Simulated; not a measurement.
SiO2: single-point calculation

System: SiO2 (9 atoms in the cell).
Method: DFT PBE, scalar-relativistic, plane waves, PAW, no spin polarisation.

The structure was made by a generator, so it may or may not be a known phase. Figures and captions count atoms from 1; the log counts them from 0 in places.

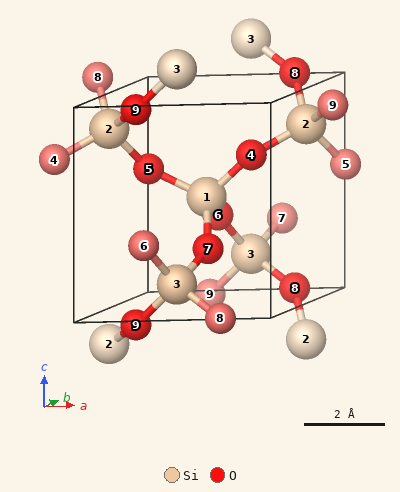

Fig. 1: The structure (ball-and-stick view of the reduced cell, seen slightly off an axis; neighbours outside the cell are drawn fainter; atoms are numbered from 1 in the order of the input).

## Input file
```yaml
crystal:
  lattice:
    - [4.3498007676, -2.511977161, 0.0095145719]
    - [4.3498007676, 2.511977161, 0.0095145719]
    - [-0.0130712805, 0.0, 5.5110323179]
  atoms:
    - { symbol: Si, position: [0.5225941929, 0.4774058071, 0.5] }
    - { symbol: Si, position: [-0.0003748832, 0.5235664237, 0.8333404474] }
    - { symbol: Si, position: [0.4764335763, 1.0003748832, 0.1666595526] }
    - { symbol: O, position: [0.2546772432, 0.5860055146, 0.7049563086] }
    - { symbol: O, position: [0.8400433557, 0.4151877, 0.6283499204] }
    - { symbol: O, position: [0.5848123, 0.1599566443, 0.3716500796] }
    - { symbol: O, position: [0.4139944854, 0.7453227568, 0.2950436914] }
    - { symbol: O, position: [0.1591607828, 0.2553517274, 0.0380372212] }
    - { symbol: O, position: [0.7446482726, 0.8408392172, 0.9619627788] }
basis:
  ecutwfc: 420
kpoints:
  mp_grid: { grid: [6, 6, 4] }
  band_path: { path: [VBM, CBM], npoints: 2 }
hamiltonian:
  xc: pbe
scf:
  occupations: { method: gaussian, width: 0.02 }
output:
  forces: false
  stress: false
  eigenvalues: true
checkpoint:
  read: start.run
  write: ck
  compress: false
  write_wavefunctions: false
  write_every: 100000
```

Launched with:
```bash
dft run input.yaml --threads 1 --pin off --max-ram 2560MiB --backend cpu --events-out ev --progress --plain --runs-dir out
```

## What the program printed
```
Warning: checkpoint.read: basis.xc_grid differs: saved 2, current 1 (points along each axis for each point of the dense box; where the key is left out runs that use forces, runs that use the stress, dielectric runs by a finite field, finite-displacement phonons, runs of phonons.displacement_patterns under a GGA or a meta-GGA, phonons by method: dfpt, dielectric runs by the response, runs on support functions, runs on PAW files under a meta-GGA or a hybrid on one, runs at kind: all_electron or under a hybrid on a GGA, runs under a text's formulas of a gradient, and runs on PAW files that evaluate rPW86 or Becke's exchange or LYP's correlation can take a finer level, which can go by the root key accuracy; a number is taken as typed: the saved number, typed, holds this deck to the state's level, where the deck is accepted there); the SCF iterates at this deck's level from the saved density; a trajectory continued from that state goes on on another energy surface; basis.xc_grid: 2, typed and accepted, keeps it on the saved one
Engine: dft, x86_64-unknown-linux-gnu
Pseudopotentials: kind: paw
Pseudopotential: Si, paw, valence charge 4, recommended cutoff 420 eV (normal), Si.paw
Pseudopotential: O, paw, valence charge 6, recommended cutoff 420 eV (normal), O.paw
Functional definition: PBE
  parameter kappa = 0.804
  parameter beta = 0.06672455060314922
  exchange = pbe_x(kappa = kappa, mu = beta*pi^2/3)
  correlation = pbe_c(beta = beta)
Crystal: 9 atoms, lattice volume = 120.434 Å³
Basis set: ecut = 420 eV, 2365 PW (Γ)
Bands: 33, of which v1, the nominal top of the filled ones, is band 24 counted from 1 (23 counted from 0)
Symmetry: 2 space group operations
Space group: C2 (ITA 5), of the structure as read, at distance tolerance 4.9e-5 Å
k-points: 47 of 144 (time reversal used)
Non-local potential: Si, projectors of the file, l = 0: 2, l = 1: 2, l = 2: 2
Non-local potential: O, projectors of the file, l = 0: 2, l = 1: 2, l = 2: 1
PAW form: soft (Blöchl's): semilocal exchange-correlation on the pseudo side does not see the compensation charge
PAW one-centre angular grid: Si, 110 points (default); XC on 64 Gauss nodes
PAW one-centre angular grid: O, 110 points (default); XC on 64 Gauss nodes
Initial density: read from a saved state, or passed on in memory by an earlier SCF of this step, an earlier step, the calling program or the single point that the run made first
Initial wavefunctions: pseudopotential atomic-orbital guess
Functional: x = pbe(κ = 0.804, μ = 0.2195149727645171), c = pbe(β = 0.06672455060314922)
iter 1 solved again at ethr=2.19e-7 eV; its pass at ethr=3.10e-3 eV (dr2=1.05e-4 eV) is discarded
SCF iter   1: F=—  HF=-5322.222744 eV  |F-HF|=—  |Δ(HF+E_count)|=         —  Δρ=3.12e-6  dr2=7.59e-9  ethr=2.19e-7  ⟨swp⟩=3.8  Hψ=12847  notcnv=0
eigensolver tolerance schedule: the retry pair's looser diagonalisation over-reported the residual by 13831.08 of it (diagonalisation noise at 39.81 of the residual, at the tolerance the schedule requests for it); recorded, not acted on — ethr = c·dr2/N_el stays at c = 1.0e-1
preconditioner: auto → Resta (q_TF=auto, 2.340 Å⁻¹)  ε∞=3.0  [insulator: Δε(μ)=5.680 eV  Ē_g=16.652 eV  σ=0.020 eV  W_gap=1.00  n_scr=22 (ndim 8)  ℏωp=23.4 eV  f_vac=0.149  D(μ)=0.00/eV (n_scr^D=0)  ε∞_Penn≈3.0]
SCF iter   2: F=—  HF=-5322.222743 eV  |F-HF|=—  |Δ(HF+E_count)|=   1.19e-6  Δρ=1.83e-6  dr2=3.57e-9  ethr=1.58e-11  ⟨swp⟩=7.3  Hψ=6391  notcnv=0
SCF iter   3: F=-5322.222743 eV  HF=-5322.222743 eV  |F-HF|=2.68e-9  |Δ(HF+E_count)|=   3.80e-9  Δρ=8.01e-7  dr2=9.11e-10  ethr=7.44e-12  ⟨swp⟩=1.0  Hψ=4089  notcnv=0
SCF 1 converged in 3 iterations: F = -5322.222743 eV  dr2 = 9.11e-10
  greatest PAW one-centre occupation: 0.861 electrons in one spin orbital (limit 2), on the O atom at site 6 (counted from 0), in its partial waves of l = 0
NSCF: frozen V_eff on 68 k-points
NSCF: frozen V_eff on 68 k-points
NSCF: frozen V_eff on 68 k-points
NSCF: frozen V_eff on 68 k-points
NSCF: frozen V_eff on 68 k-points
NSCF: frozen V_eff on 65 k-points
NSCF: frozen V_eff on 38 k-points
NSCF: frozen V_eff on 44 k-points
NSCF: frozen V_eff on 20 k-points
NSCF: frozen V_eff on 5 k-points
NSCF: frozen V_eff on 3 k-points
SCF converged after 3 iterations
Free energy (F): -5322.222743 eV
Harris-Foulkes:  -5322.222743 eV  (|F-HF|=2.68e-9)
Internal energy: -5322.222743 eV  (E = F + TS)
E sigma→0 (E₀):  -5322.222743 eV
Fermi energy:    4.819755 eV
--- Per-component energies (eV) ---
  E_band       = -229.489681
  E_kinetic    = 1204.098275
  E_local      = -3059.457871  (includes V_loc(G=0)·N_el)
  E_nonlocal   = 359.392950
  E_hartree    = 1102.818601
  E_xc         = -611.695639
  E_vxc        = -709.871135  (∫ρ·V_xc dr)
  E_paw        = -2493.290240  (= ΣΔE_a)
  E_vpaw       = -229.305345  (= ΣTr[D̂ρ^β])
  E_aug_tail   = 0.015616  (compensation charges beyond the density's cutoff)
  E_ewald      = -1824.104435
  E_smearing   = -0.000000  (= −TS)
  E_closure    = -0.000000  (closes the sum)
  Σ components = -5322.222743   (vs F -5322.222743, Δ=0.00e0)
--- Band table (eV; the first three rows and the last of 47) ---
  k-point 0: bands = ["-17.2444", "-15.8047", "-15.8045", "-15.2064", "-15.1719", "-15.1718", "-6.2690", "-6.2679", "-3.4258", "-3.3212", "-3.1735", "-3.1735", "-0.7918", "-0.7909", "-0.6817", "-0.4142", "0.4883", "0.4883", "0.4892", "1.0344", "1.0352", "1.4891", "1.6480", "1.6495", "7.6597", "11.0674", "11.0679", "11.3206", "11.3229", "12.4050", "13.2059", "13.9370", "14.6030"]
  k-point 1: bands = ["-17.1311", "-16.3345", "-15.3663", "-15.2026", "-15.1824", "-15.1635", "-7.0716", "-5.2164", "-3.5689", "-3.4819", "-3.4813", "-2.7766", "-0.8664", "-0.5926", "-0.5733", "-0.2447", "0.2168", "0.3829", "0.4706", "0.5158", "0.9893", "1.6117", "1.7135", "1.9108", "8.2370", "10.7969", "10.9523", "10.9891", "11.8841", "12.5719", "12.6531", "13.8582", "14.1195"]
  k-point 2: bands = ["-16.8095", "-16.8092", "-15.1934", "-15.1934", "-15.1912", "-15.1603", "-7.3756", "-4.2200", "-4.2198", "-3.5823", "-3.5813", "-2.5690", "-0.6423", "-0.6417", "-0.4901", "0.0224", "0.0236", "0.1489", "0.1491", "0.4300", "0.8509", "1.8555", "1.8557", "1.8574", "9.5546", "9.5547", "10.7691", "11.5631", "11.5632", "12.4157", "13.1895", "13.1911", "13.5605"]
  k-point 46: bands = ["-16.7403", "-16.3204", "-15.8660", "-15.2522", "-15.1991", "-15.1948", "-6.2531", "-5.2926", "-4.4166", "-3.2588", "-3.0311", "-2.8864", "-1.1057", "-1.0808", "-0.3758", "-0.0887", "-0.0349", "0.5080", "0.7396", "0.8330", "1.1378", "1.2223", "1.3831", "1.7729", "10.3650", "10.9320", "11.3903", "11.5605", "11.9398", "12.2386", "12.3741", "13.0494", "13.1282"]
```

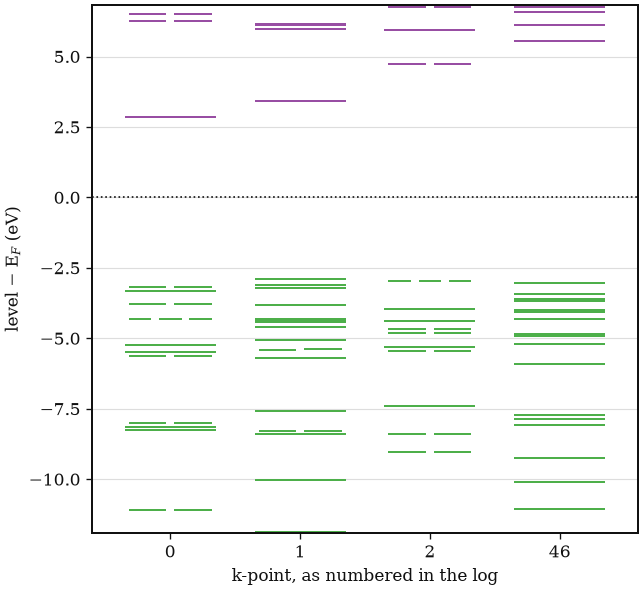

Fig. 2: Kohn–Sham levels near the Fermi level (dotted) at the few k-points that the log prints; levels within 0.02 eV of each other stand side by side. Among these points the highest filled and lowest empty levels are 5.75 eV apart; the gap on the full mesh, 5.68 eV, has an edge at a point that isn't printed.

## Key numbers

| quantity | value |
| --- | --- |
| outcome | converged |
| space group (tolerance 0.01 Å) | P3₁21 (152) |
| electrons treated | 48 |
| free energy | −5322.2227 eV |
| Fermi energy | 4.820 eV |
| gap on the k-point mesh | 5.68 eV |
| gap on the band path | 5.68 eV |
| hardware | 1 thread of Intel Xeon @ 3.00GHz (Skylake/Cascade Lake), 12 GiB of memory available, shared host |
| wall time | 74 s |
| peak memory | 0.41 GiB |
